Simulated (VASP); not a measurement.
# Al on the Si site in a supercell of Si, part 6 of 6

Wanted: what Al on the Si site costs in Si and how the lattice relaxes round it.

VASP 6.6.1, plane waves and PAW; the level of theory is named at each step.

So far. Step 6 (The defect cell, spin collinear, charge 0): Levels at the Fermi energy are partly filled: the carrier is shared among close levels or spread over a band.

### Step 7. The defect cell, charge -1

This step: PBEsol; plane waves and PAW (Al, Si) (VASP 6.6.1).

This cell carries charge -1, set by NELECT and balanced by a uniform background.

Input file INCAR:

```
SYSTEM = AlSi63
PREC = Normal
ENCUT = 300
EDIFF = 1E-05
NELM = 120
ISMEAR = 0
SIGMA = 0.05
LREAL = Auto
ALGO = Fast
GGA = PS
NELECT = 256
LORBIT = 11
LWAVE = True
LCHARG = .FALSE.
KPAR = 4
NCORE = 2
IBRION = 2
NSW = 50
ISIF = 2
EDIFFG = -0.03
POTIM = 0.4
MAXMIX = 40
ISYM = 0
```

Input file POSCAR:

```
AlSi63
1.0
   10.8774530944      0.0000000000      0.0000000000
    0.0000000000     10.8774530944      0.0000000000
    0.0000000000      0.0000000000     10.8774530944
Al Si
1 63
Direct
    0.5009531200      0.0022660200      0.0009113400
    0.7500000000      0.2500000000      0.0000000000
    0.7500000000      0.0000000000      0.2500000000
    0.0000000000      0.0000000000      0.0000000000
    0.2500000000      0.2500000000      0.0000000000
    0.5000000000      0.5000000000      0.0000000000
    0.7500000000      0.7500000000      0.0000000000
    0.2500000000      0.0000000000      0.2500000000
    0.5000000000      0.2500000000      0.2500000000
    0.7500000000      0.5000000000      0.2500000000
    0.5000000000      0.0000000000      0.5000000000
    0.7500000000      0.2500000000      0.5000000000
    0.7500000000      0.0000000000      0.7500000000
    0.0000000000      0.5000000000      0.0000000000
    0.2500000000      0.7500000000      0.0000000000
    0.0000000000      0.2500000000      0.2500000000
    0.2500000000      0.5000000000      0.2500000000
    0.5000000000      0.7500000000      0.2500000000
    0.0000000000      0.0000000000      0.5000000000
    0.2500000000      0.2500000000      0.5000000000
    0.5000000000      0.5000000000      0.5000000000
    0.7500000000      0.7500000000      0.5000000000
    0.2500000000      0.0000000000      0.7500000000
    0.5000000000      0.2500000000      0.7500000000
    0.7500000000      0.5000000000      0.7500000000
    0.0000000000      0.7500000000      0.2500000000
    0.0000000000      0.5000000000      0.5000000000
    0.2500000000      0.7500000000      0.5000000000
    0.0000000000      0.2500000000      0.7500000000
    0.2500000000      0.5000000000      0.7500000000
    0.5000000000      0.7500000000      0.7500000000
    0.0000000000      0.7500000000      0.7500000000
    0.6246175900      0.1250910100      0.1210688900
    0.8750000000      0.3750000000      0.1250000000
    0.8750000000      0.1250000000      0.3750000000
    0.1250000000      0.1250000000      0.1250000000
    0.3750000000      0.3750000000      0.1250000000
    0.6250000000      0.6250000000      0.1250000000
    0.8750000000      0.8750000000      0.1250000000
    0.3750000000      0.1250000000      0.3750000000
    0.6250000000      0.3750000000      0.3750000000
    0.8750000000      0.6250000000      0.3750000000
    0.6250000000      0.1250000000      0.6250000000
    0.8750000000      0.3750000000      0.6250000000
    0.8750000000      0.1250000000      0.8750000000
    0.1250000000      0.6250000000      0.1250000000
    0.3750179700      0.8719003800      0.1219858000
    0.1250000000      0.3750000000      0.3750000000
    0.3750000000      0.6250000000      0.3750000000
    0.6250000000      0.8750000000      0.3750000000
    0.1250000000      0.1250000000      0.6250000000
    0.3750000000      0.3750000000      0.6250000000
    0.6250000000      0.6250000000      0.6250000000
    0.8750000000      0.8750000000      0.6250000000
    0.3732642400      0.1256385100      0.8769310200
    0.6250000000      0.3750000000      0.8750000000
    0.8750000000      0.6250000000      0.8750000000
    0.1250000000      0.8750000000      0.3750000000
    0.1250000000      0.6250000000      0.6250000000
    0.3750000000      0.8750000000      0.6250000000
    0.1250000000      0.3750000000      0.8750000000
    0.3750000000      0.6250000000      0.8750000000
    0.6228497600      0.8752398900      0.8707120500
    0.1250000000      0.8750000000      0.8750000000
```

Input file KPOINTS:

```
Automatic mesh
0
Gamma
2 2 2
0 0 0
```

Potentials, in the order of the species: Al and Si (PBE family, release 64).

The run is started by

```console
> mpirun -np 8 vasp_std
```

What it wrote:

```text
[... set-up lines as in an earlier step ...]
 entering main loop
       N       E                     dE             d eps       ncg     rms          rms(c)
DAV:   1     0.456107407383E+03    0.45611E+03   -0.70391E+04  2576   0.845E+02
DAV:   2    -0.313796539240E+03   -0.76990E+03   -0.73179E+03  3121   0.156E+02
DAV:   3    -0.365362524710E+03   -0.51566E+02   -0.50723E+02  3112   0.371E+01
DAV:   4    -0.366593648414E+03   -0.12311E+01   -0.12237E+01  3128   0.696E+00
DAV:   5    -0.366627623105E+03   -0.33975E-01   -0.33903E-01  3079   0.108E+00BRMIX: very serious problems
 the old and the new charge density differ
 old charge density:   255.00000 new  256.00004
BRMIX: very serious problems
 the old and the new charge density differ
 old charge density:   255.00000 new  256.00004
BRMIX: very serious problems
 the old and the new charge density differ
 old charge density:   255.00000 new  256.00004
BRMIX: very serious problems
 the old and the new charge density differ
 old charge density:   255.00000 new  256.00004
    0.285E+01
RMM:   6    -0.361210443880E+03    0.54172E+01   -0.30901E+00  2576   0.263E+00    0.171E+01
RMM:   7    -0.358968727188E+03    0.22417E+01   -0.76883E+00  2650   0.408E+00    0.115E+00
RMM:   8    -0.358970061893E+03   -0.13347E-02   -0.73383E-01  2603   0.160E+00    0.627E-01
RMM:   9    -0.358990801782E+03   -0.20740E-01   -0.17763E-01  2655   0.729E-01    0.599E-01
RMM:  10    -0.358990710989E+03    0.90793E-04   -0.27477E-02  2576   0.326E-01    0.251E-01
RMM:  11    -0.358991857897E+03   -0.11469E-02   -0.98127E-03  2605   0.177E-01    0.106E-01
RMM:  12    -0.358991912328E+03   -0.54431E-04   -0.20914E-03  2611   0.819E-02    0.113E-01
RMM:  13    -0.358991973857E+03   -0.61529E-04   -0.54724E-04  2649   0.451E-02    0.219E-02
RMM:  14    -0.358991961047E+03    0.12810E-04   -0.20975E-04  2571   0.254E-02    0.376E-02
RMM:  15    -0.358991962216E+03   -0.11682E-05   -0.40838E-05  1927   0.128E-02
   1 F= -.35899196E+03 E0= -.35899196E+03  d E =-.358992E+03
 curvature:   0.00 expect dE= 0.000E+00 dE for cont linesearch  0.000E+00
 trial: gam= 0.00000 g(F)=  0.208E+00 g(S)=  0.000E+00 ort = 0.000E+00 (trialstep = 0.100E+01)
 search vector abs. value=  0.208E+00
 bond charge predicted
       N       E                     dE             d eps       ncg     rms          rms(c)
DAV:   1    -0.359113797007E+03   -0.12184E+00   -0.22624E+00  3016   0.252E+00    0.719E-01
RMM:   2    -0.359124518366E+03   -0.10721E-01   -0.13461E-01  2576   0.705E-01    0.361E-01
RMM:   3    -0.359122921379E+03    0.15970E-02   -0.22598E-02  2579   0.313E-01    0.189E-01
RMM:   4    -0.359123200784E+03   -0.27941E-03   -0.57352E-03  2601   0.145E-01    0.929E-02
RMM:   5    -0.359123192242E+03    0.85420E-05   -0.85308E-04  2719   0.618E-02    0.110E-01
RMM:   6    -0.359123163623E+03    0.28619E-04   -0.29731E-04  2533   0.283E-02    0.257E-02
RMM:   7    -0.359123169382E+03   -0.57591E-05   -0.61110E-05  2055   0.141E-02
   2 F= -.35912317E+03 E0= -.35912317E+03  d E =-.131207E+00
[...]
3 F= -.35913377E+03 E0= -.35913377E+03  d E =-.141809E+00
[...]
4 F= -.35914894E+03 E0= -.35914894E+03  d E =-.151649E-01
[...]
5 F= -.35915199E+03 E0= -.35915199E+03  d E =-.182155E-01
[...]
6 F= -.35915486E+03 E0= -.35915486E+03  d E =-.287035E-02
[...]
7 F= -.35915563E+03 E0= -.35915563E+03  d E =-.364525E-02
 curvature:  -1.33 expect dE=-0.139E-02 dE for cont linesearch -0.386E-07
 trial: gam= 0.30961 g(F)=  0.104E-02 g(S)=  0.000E+00 ort = 0.105E-04 (trialstep = 0.143E+01)
 search vector abs. value=  0.141E-02
 bond charge predicted
       N       E                     dE             d eps       ncg     rms          rms(c)
DAV:   1    -0.359156556728E+03   -0.93026E-03   -0.21614E-02  2800   0.285E-01    0.703E-02
RMM:   2    -0.359156641136E+03   -0.84409E-04   -0.11067E-03  2576   0.722E-02    0.364E-02
RMM:   3    -0.359156649165E+03   -0.80291E-05   -0.20595E-04  2587   0.327E-02    0.256E-02
RMM:   4    -0.359156649273E+03   -0.10779E-06   -0.63753E-05  2515   0.161E-02
   8 F= -.35915665E+03 E0= -.35915665E+03  d E =-.101714E-02
 trial-energy change:   -0.001017  1 .order   -0.001004   -0.001499   -0.000510
 step:   2.1666(harm=  2.1666)  dis= 0.00300  next Energy=  -359.156768 (dE=-0.114E-02)
 reached required accuracy - stopping structural energy minimisation
 writing wavefunctions
```

It took 17 min on 8 MPI ranks of AMD EPYC 7R43, shared host; peak memory 3.2 GiB.

Parts of OUTCAR (step 7):

```text
NELECT = 256

 ion  position               nearest neighbor table
   1  0.501  0.002  0.001-  33 2.30  55 2.36  47 2.37  63 2.38
   2  0.750  0.250  0.000-  33 2.33  34 2.36  45 2.36  56 2.36
   3  0.750  0.000  0.250-  35 2.36  39 2.36  50 2.36  33 2.38
   4  0.000  0.000  0.000-  36 2.36  39 2.36  45 2.36  64 2.36
   5  0.250  0.250  0.000-  55 2.33  37 2.36  36 2.36  61 2.36
   6  0.500  0.500  0.000-  37 2.36  38 2.36  56 2.36  62 2.36
   7  0.750  0.750  0.000-  38 2.36  39 2.36  57 2.36  63 2.40
   8  0.250  0.000  0.250-  36 2.36  40 2.36  58 2.36  47 2.39
   9  0.500  0.250  0.250-  37 2.36  40 2.36  41 2.36  33 2.38
  10  0.750  0.500  0.250-  34 2.36  38 2.36  41 2.36  42 2.36
  11  0.500  0.000  0.500-  40 2.36  43 2.36  50 2.36  60 2.36
  12  0.750  0.250  0.500-  35 2.36  41 2.36  43 2.36  44 2.36
  13  0.750  0.000  0.750-  63 2.34  45 2.36  54 2.36  43 2.36
  14  0.000  0.500  0.000-  34 2.36  46 2.36  57 2.36  61 2.36
  15  0.250  0.750  0.000-  47 2.32  46 2.36  62 2.36  64 2.36
  16  0.000  0.250  0.250-  34 2.36  35 2.36  36 2.36  48 2.36
  17  0.250  0.500  0.250-  37 2.36  46 2.36  48 2.36  49 2.36
  18  0.500  0.750  0.250-  47 2.35  38 2.36  49 2.36  50 2.36
  19  0.000  0.000  0.500-  35 2.36  51 2.36  54 2.36  58 2.36
  20  0.250  0.250  0.500-  40 2.36  48 2.36  51 2.36  52 2.36
  21  0.500  0.500  0.500-  41 2.36  49 2.36  52 2.36  53 2.36
  22  0.750  0.750  0.500-  42 2.36  50 2.36  53 2.36  54 2.36
  23  0.250  0.000  0.750-  51 2.36  60 2.36  64 2.36  55 2.36
  24  0.500  0.250  0.750-  43 2.36  52 2.36  56 2.36  55 2.37
  25  0.750  0.500  0.750-  44 2.36  53 2.36  56 2.36  57 2.36
[...]
63  0.623  0.875  0.871-  31 2.32  13 2.34   1 2.38   7 2.40
  64  0.125  0.875  0.875-   4 2.36  15 2.36  23 2.36  32 2.36

 E-fermi :   6.0368

 k-point     1 :       0.0000    0.0000    0.0000
  band No.  band energies     occupation
    ...
    124       4.9635      2.00000
    125       4.9643      2.00000
    126       5.8232      2.00000
    127       5.8241      2.00000
    128       5.8243      2.00000
    129       6.3273      0.00000
    130       6.3274      0.00000
    131       6.3278      0.00000
    132       6.3281      0.00000
    133       6.3285      0.00000
    ...

  Total       11.4651711     11.4746805     11.4617875     -0.0050080     -0.0022232     -0.0027882
  in kB       14.2728094     14.2846474     14.2685972     -0.0062344     -0.0027676     -0.0034710
  external PRESSURE =      14.2753513 kB  Pullay stress =       0.0000000 kB

 POSITION                                       TOTAL-FORCE (eV/Angst)
 -----------------------------------------------------------------------------------
      5.43816      0.00072     10.87373         0.001820      0.004125      0.004941
      8.16767      2.72962      0.01018        -0.003916     -0.005780      0.014036
      8.16488      0.01486      2.72404         0.001581      0.008005      0.006341
     10.87699     10.87715      0.00049         0.001244      0.002124     -0.006245
      2.70765      2.73038     10.86690         0.008211     -0.008604     -0.017683
      5.43926      5.43882      0.00027        -0.005197     -0.000719     -0.004350
      8.16141      8.15446     10.85990         0.000257     -0.003763     -0.006968
      2.71534     10.86029      2.72302        -0.005641     -0.006055     -0.001791
      5.45315      2.72522      2.72489         0.007399      0.004626      0.000665
      8.15547      5.43803      2.71543         0.003956      0.003388      0.001660
      5.43858      0.00048      5.43754         0.000005     -0.004026      0.003176
      8.15431      2.71741      5.43679         0.001371      0.003378      0.006028
      8.16647     10.86499      8.14669        -0.004004     -0.011439      0.005560
     10.87549      5.44084     10.87681         0.001273     -0.006994      0.004342
      2.70897      8.14730      0.00978         0.010176      0.011282      0.016529
     10.87609      2.71536      2.71751         0.004928      0.004036      0.000444
      2.72229      5.44061      2.71722        -0.005076     -0.007267      0.000644
      5.42562      8.14904      2.72584        -0.013395      0.004076     -0.002342
      0.00119      0.00010      5.43666        -0.006093     -0.000270     -0.002309
      2.72352      2.71476      5.43796        -0.008191      0.005590     -0.008416
      5.43839      5.43713      5.43761         0.002691      0.001466     -0.003531
      8.15432      8.16222      5.43784         0.003669     -0.004514     -0.006390
      2.71061      0.01428      8.15051         0.003618      0.006106     -0.001731
      5.42331      2.72637      8.15172        -0.006162     -0.003240     -0.003742
[...]
-----------------------------------------------------------------------------------
    total drift:                                0.001844      0.000947      0.008623

  FREE ENERGIE OF THE ION-ELECTRON SYSTEM (eV)
  ---------------------------------------------------
  free  energy   TOTEN  =      -359.1566492732 eV

  energy  without entropy=     -359.1566492730  energy(sigma->0) =     -359.15664927

[... 6 parts as in an earlier step ...]

[... 8 further parts left out ...]
```

The steps of the relaxation:

| step | energy less that of the first step (eV) | largest force (eV/Å) |
| --- | --- | --- |
| 1 | 0.0000 | 1.3861 |
| 2 | -0.1312 | 0.3664 |
| 3 | -0.1418 | 0.2849 |
| 4 | -0.1570 | 0.1052 |
| 5 | -0.1600 | 0.0997 |
| 6 | -0.1629 | 0.0398 |
| 7 | -0.1637 | 0.0448 |
| 8 | -0.1647 | 0.0225 |

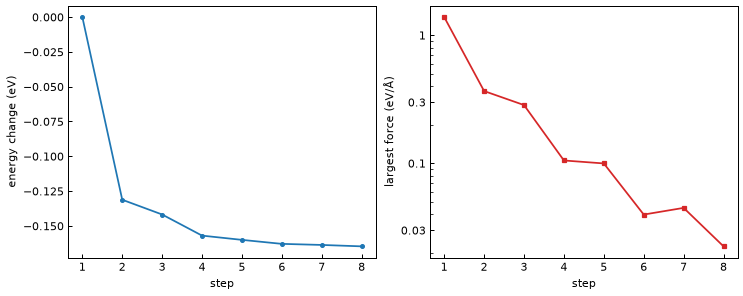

Energy and largest force along the relaxation.

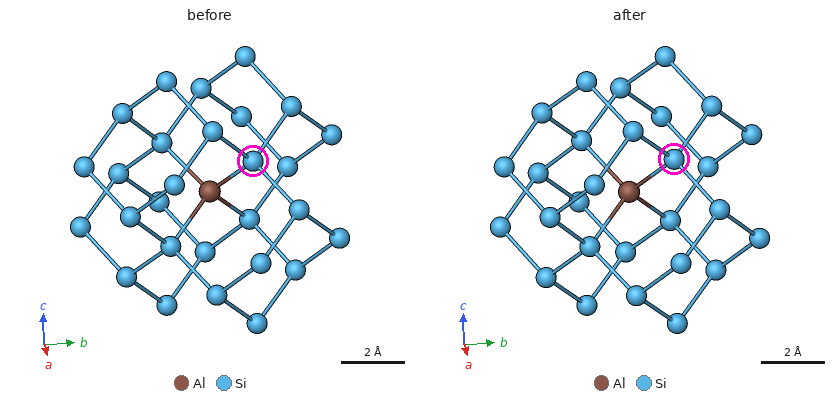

Before and after: the atoms that start within 5 Å of the centre. Si33, which moves most, is ringed if it is among them.

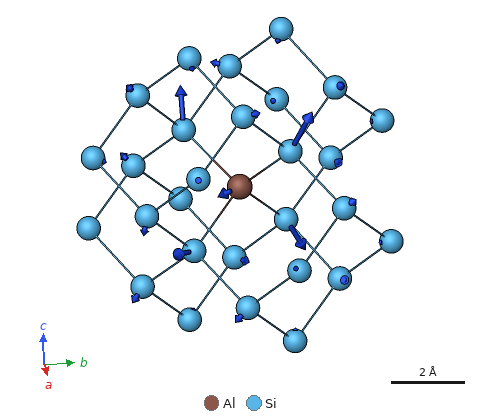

Displacements in the relaxation near the centre, exaggerated; the longest in the cell stands for 0.08 Å.

The atoms that moved most (Å):

```
atom      dx      dy      dz  length
Si33   0.036   0.031   0.068   0.083
Si47  -0.029  -0.001   0.057   0.064
Si63   0.050  -0.032   0.008   0.059
Si55  -0.017   0.026  -0.049   0.058
 Al1  -0.011  -0.024  -0.014   0.030
Si31   0.010  -0.011  -0.013   0.019
 Si5  -0.012   0.011  -0.011   0.019
Si13   0.008  -0.012  -0.011   0.019
```

This step gave:

* electronic cycles: 57
* electrons: 256
* free energy (TOTEN): -359.1566 eV
* Fermi energy: 6.037 eV

The run ended after 8 ionic steps, 0.165 eV below its first step, once the forces on the free atoms met EDIFFG = -0.03.

The 4 first neighbours (Si) lie 2.36 Å from the site in the perfect crystal and 2.41 Å on average after the relaxation (+2.3 %).

### Step 8. Formation energies

This step: point defect, PBEsol; plane waves and PAW (VASP 6.6.1).

Derived from the runs above.

Numbers from this step:

| Quantity | Value |
| --- | --- |
| formation energy of the neutral defect | 0.9649 eV |
| gap of the host | 0.5103 eV |
| dielectric constant in the correction | 15.49 |

Formation energy by charge state (Si from its element, Al from its element; gap 0.51 eV):

```csv
charge,at valence top (eV),at conduction bottom (eV),correction included (eV)
0,0.96,0.96,0.00
−1,1.07,0.56,0.08
```

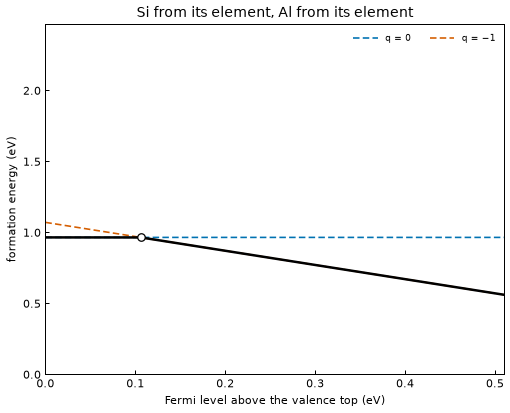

Formation energy against Fermi level; the thick line follows the lowest charge state and circles mark the transition levels.

The formation energy is the energy of the relaxed defect cell less that of the perfect cell, with each removed atom booked to its reference and each added atom taken from it. For charge q, q times the Fermi level (the perfect cell's valence-band top plus E_F) and an image-charge term are added.

References, in eV an atom: Al -4.096 (crystal Fm-3m) and Si -5.743 (the host). They were run at the supercell's cutoff and functional, without U, and count both elements from their own phases.

By charge state:

```
charge  formation energy, Fermi level at the valence-band top (eV)  of which image charge (eV)  shift of the far core potentials (eV)  moment (μB)  largest move from the displaced start (Å)
    -1                                                       1.071                       0.083                                 -0.051      no spin                                       0.08
     0                                                       0.965                       0.000                                 -0.066         0.00                                       0.10
```

The image-charge term is the point-charge Madelung energy over a dielectric constant of 15.49 (electrons and ions), scaled by 1 − (1 − 1/ε)/3. The potential shift aligns the single-particle levels and is not added to the energies; levels within 0.4 eV of an edge, or in cells whose shift exceeds 0.2 eV, are left out, since at this cell size they may be band states; some may be the defect's own.

Levels between neighbouring charges run, above the valence-band top: (0/-1) at 0.11 eV. The gap of the perfect cell on its mesh is 0.51 eV; a level outside it means that one of its two charges is never the lower one for a Fermi level in the gap. Without the image-charge terms (0/-1) would lie at 0.02 eV, next to a band edge, so this level is mostly the correction.

### Step 9. What came out

| Property | Result |
| --- | --- |
| formation energy at charge -1 | 1.071 eV |
| formation energy at charge 0 | 0.965 eV |
| gap of the host | 0.510 eV |

Al on the Si site costs 1.07 eV at charge -1 and 0.96 eV at charge 0 with the Fermi level at the valence-band top, with every exchanged atom at the energy of its element. At charge 0: The 4 first neighbours (Si) lie 2.36 Å from the site in the perfect crystal and 2.42 Å on average after the relaxation (+2.6 %). At charge -1: The 4 first neighbours (Si) lie 2.36 Å from the site in the perfect crystal and 2.41 Å on average after the relaxation (+2.3 %). With the Fermi level at the valence-band top the lowest of the charge states run is 0, and at the conduction-band bottom -1. Semilocal functionals make the gap too small, so transition levels near the band edges are uncertain. At charge 0 the unpaired carrier holds well under 1 μB and is spread over several levels, so that state is not a localised one at this level and the charge correction does not strictly apply between it and its neighbours. The supercell of 64 atoms is small, so interactions between images remain.

Comparison with the measured values:

```
                         quantity  measured           PBEsol
           lattice constant a (Å)     5.431   5.439 (+0.1 %)
band gap (gap on the k-mesh) (eV)      1.12  0.46 (-0.66 eV)
```

Measured values from pmc:9142567 (2022) and pmc:6179974 (2018).

**Verdict.** The lattice constant a is off by +0.1 %: good agreement. The band gap is off by -0.66 eV. Local and semilocal functionals usually give gaps below the measured ones. The computed gap is read on a k-mesh, which can miss the band edges. An optical gap can lie under the band gap by the exciton's binding. Zero-point and thermal motion shift the measured gap. The grades are ours: good and fair within 0.7 and 1.5 % for the lattice constant a. For lattice constants the calculation has a static lattice, without zero-point motion or thermal expansion.

[Lines on the potential files, build, host, timing and source positions are cut from VASP's logs without a mark.]

[Logs are printed without paths, hosts, clocks, repeated set-up lines and the standing remarks that a program may print on its own settings, such as how far it seeks lower states.]

[Hosts, paths, dates, database ids (printed as entryN), source tags and the programs' standing remarks are cut or masked in the printed files.]

[Runs that stopped without an error message from VASP are left out.]

[In band tables of VASP the shares of atoms and orbitals are scaled to a sum of 1 inside the atoms' spheres.]
